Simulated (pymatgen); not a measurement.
# CrSO₄ in two crystal structures

CrSO₄ is shown here in two structures: monoclinic P2₁/m with a = 4.845 Å, b = 6.990 Å, c = 4.856 Å and β = 112.8°, and orthorhombic Pnma with a = 8.647 Å, b = 7.121 Å and c = 4.978 Å; both cells were computed by DFT. Both X-ray powder patterns were calculated from the crystal structure from 5° to 60° for Cr Kα radiation (2.2910 Å) (kinematic theory, neutral, spherical atoms, the atoms at rest). Lines under 0.5 % of the strongest are left out.

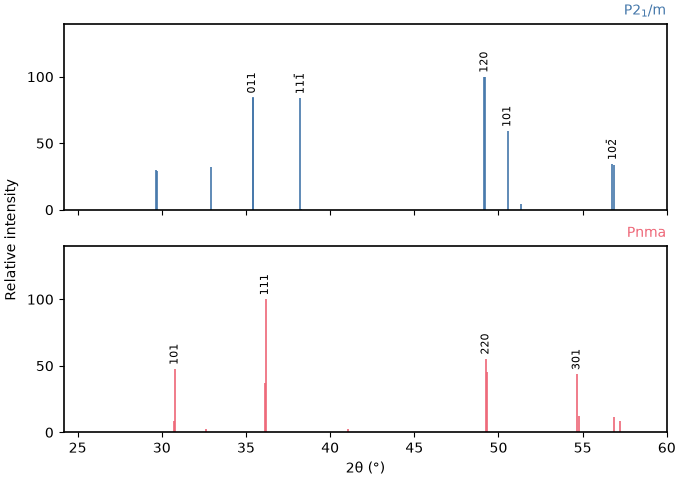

A line at 35.39° (84 %) points to P2₁/m: Pnma has none within 0.6° of it. A line at 36.17° (100 %) points to Pnma: P2₁/m has none within 0.6° of it. The P2₁/m form takes 12.6 Å³ an atom, the Pnma form 12.8 Å³. The simulation doesn't tell which of the two is stable.

Measured cost of the runs behind these results (pymatgen, X-ray powder pattern, CrSO4): 2 runs, 1.2 to 1.6 s each, on 1 thread of Arm Neoverse V2, shared host.
